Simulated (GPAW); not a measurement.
# Energy loss in MgTe at growing momentum

MgTe (space group F4̄3m, No. 216), a = 6.464 Å. GPAW computed the loss function with PBE in the random-phase approximation, with local fields, on 9 × 9 × 9 k-points and with Lorentzian lines of 0.20 eV full width. Each curve belongs to one momentum that the fast electron hands over, and is widened by a Gaussian of 0.8 eV, much as a spectrometer would do.

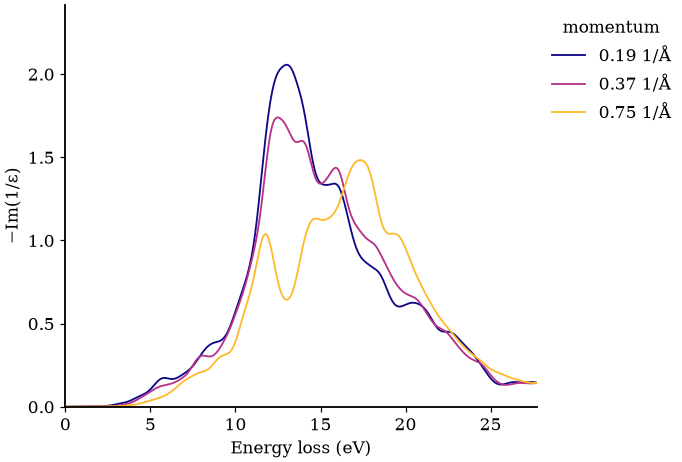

| momentum (1/Å) | highest point (eV) | its height |
| --- | --- | --- |
| 0.19 | 13.0 | 2.06 |
| 0.37 | 12.5 | 1.74 |
| 0.75 | 17.4 | 1.48 |

The highest point changes place as several maxima trade weight. The momentum points along a body diagonal of the cube.

Small ripples in the curves can come from the mesh. MgTe normally takes another structure (P6₃mc).

Measured cost of this study's runs, whether or not they are used above (GPAW, PBE, MgTe, 2 atoms, cutoff 500 eV), all on 1 thread of Arm Neoverse V2, shared host:

| run | k-mesh | local-field cutoff | wall time |
| --- | --- | --- | --- |
| SCF | 6×6×6 | – | 5.6 s |
| states at fixed density | 9×9×9 | – | 60 s |
| loss spectrum | 9×9×9 | 60 eV | 34 s |

Each time is that of one step. Some steps read the files of earlier runs, which need not all be listed here.
